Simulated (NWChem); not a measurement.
# PBE0/jorge-DZP run of N2O (nitrous oxide)

What is the vertical ionisation energy of N2O (nitrous oxide) at PBE0/jorge-DZP? 

The calculation is run with NWChem 7.3.0.

3 further runs of the same task are left out: 3 set aside as unsound or not needed.

**What was measured.**

From NIST CCCBDB, for the gas: dipole moment 0.17 D.

How close the calculation comes is told below.

## Step 1: Starting point

N2O has 3 atoms, charge 0, and is taken as a singlet. As SMILES, `N#[N+][O-]`. The coordinates come from a PBE0-D4/def2-TZVP relaxation.

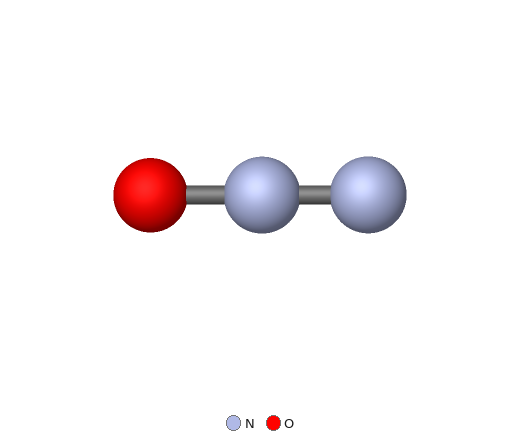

The structure, seen from a chosen angle (nitrogen light blue, oxygen red).

## Step 2: The energy at PBE0/jorge-DZP

Contents of run.xyz:

```xyz
3
N2O energy
N     -0.511700     1.001300    -0.167900
N     -0.008400     0.016500    -0.002800
O      0.520100    -1.017800     0.170700
```

Contents of run.nw:

```
echo
start run
title "N2O energy"
memory 2200 mb
geometry units angstrom noautosym nocenter noautoz
  load run.xyz
end
basis "ao basis" spherical bse
  * library jorge-DZP
end
dft
  xc pbe0
  grid fine
  convergence energy 1e-08
  iterations 100
  mulliken
  noprint "final vectors analysis"
end
task dft
```

Run with:

```
$ nwchem run.nw > run.out
```

What it wrote:

```text
[...]
          Wavefunction type:  closed shell.
          No. of atoms     :     3
          No. of electrons :    22
[...]
          Charge           :     0
          Spin multiplicity:     1
[...]
          AO basis - number of functions:    45
[...]
              XC Information
              --------------
                         PBE0 Method XC Functional
                     Hartree-Fock (Exact) Exchange  0.250
          PerdewBurkeErnzerhof Exchange Functional  0.750
            Perdew 1991 LDA Correlation Functional  1.000 local
           PerdewBurkeErnz. Correlation Functional  1.000 non-local
[...]
 d= 0,ls=0.0,diis     1   -184.3911112941 -2.46D+02  2.56D-02  1.13D+00     0.3
[...]
 d= 0,ls=0.0,diis    10   -184.5005257863 -2.80D-09  5.16D-07  2.65D-09     1.8
         Total DFT energy =     -184.500525786260
      One electron energy =     -371.983065720706
           Coulomb energy =      148.245257538153
    Exchange-Corr. energy =      -22.110583777260
 Nuclear repulsion energy =       61.347866173554
[...]
      Total Density - Mulliken Population Analysis
     ---------------------------------------------
    Atom       Charge   Shell Charges
 -----------   ------   -------------------------------------------------------
    1 N    7     7.09   0.95  1.03  0.86  0.91  2.63  0.66  0.06
    2 N    7     6.69   0.94  1.03  0.84  0.41  2.84  0.51  0.12
    3 O    8     8.22   0.95  1.03  0.88  0.97  3.35  1.02  0.03
[...]
```

It took 2.4 s on 1 thread of Intel Xeon Platinum 8488C (Sapphire Rapids), shared host; peak memory 0.11 GiB.

## Step 3: The doublet cation, same level

Contents of n2o.nw:

```
start n2o
title "N2O energy"
memory stack 880 mb heap 220 mb global 1100 mb
charge 1

geometry units angstrom noautosym nocenter noautoz
N       -0.511700       1.001300      -0.167900
N       -0.008400       0.016500      -0.002800
O        0.520100      -1.017800       0.170700
end

basis spherical bse
* library jorge-DZP
end

dft
xc pbe0
mult 2
grid fine
convergence energy 1e-08
maxiter 100
mulliken
noprint "final vectors analysis"
end

task dft energy
```

Run with:

```
$ nwchem n2o.nw > n2o.out
```

What it wrote:

```text
[...]
          Wavefunction type:  spin polarized.
          No. of atoms     :     3
          No. of electrons :    21
[...]
          Charge           :     1
          Spin multiplicity:     2
[...]
          AO basis - number of functions:    45
[...]
              XC Information
              --------------
                         PBE0 Method XC Functional
                     Hartree-Fock (Exact) Exchange  0.250
          PerdewBurkeErnzerhof Exchange Functional  0.750
            Perdew 1991 LDA Correlation Functional  1.000 local
           PerdewBurkeErnz. Correlation Functional  1.000 non-local
[...]
 d= 0,ls=0.0,diis     1   -183.9627786388 -2.45D+02  1.26D-02  1.80D-01     0.4
[...]
 d= 0,ls=0.0,diis    12   -184.0293156385 -5.94D-09  2.74D-06  1.65D-09     3.3
[...]
         Total DFT energy =     -184.029315638505
      One electron energy =     -363.639248552589
           Coulomb energy =      139.981371546335
    Exchange-Corr. energy =      -21.719304805805
 Nuclear repulsion energy =       61.347866173554
[...]
      Total Density - Mulliken Population Analysis
     ---------------------------------------------
    Atom       Charge   Shell Charges
 -----------   ------   -------------------------------------------------------
    1 N    7     6.68   0.95  1.02  0.94  0.92  2.43  0.35  0.06
    2 N    7     6.53   0.94  1.03  0.84  0.37  2.87  0.37  0.10
    3 O    8     7.79   0.95  1.02  0.94  1.00  3.18  0.67  0.03
[...]
      <S2> =      0.7731 (Exact =     0.7500)
[...]
```

It took 3.9 s on 1 thread of Intel Xeon Platinum 8488C (Sapphire Rapids), shared host; peak memory 0.11 GiB.

## Step 4: What came out

At PBE0/jorge-DZP:

```
                                          quantity          value
                         singlet N2O: total energy  -184.50053 Eh
                        singlet N2O: dipole moment         0.09 D
                      doublet cation: total energy  -184.02932 Eh
                              doublet cation: ⟨S²⟩          0.773
vertical ionisation energy (to the doublet cation)      12.822 eV
```

Removing an electron at fixed nuclei costs 12.82 eV (296 kcal/mol). At PBE0/jorge-DZP: Experiment gives 0.17 D for the dipole moment (NIST CCCBDB), so the computed value is 0.08 D (47 %) too low.
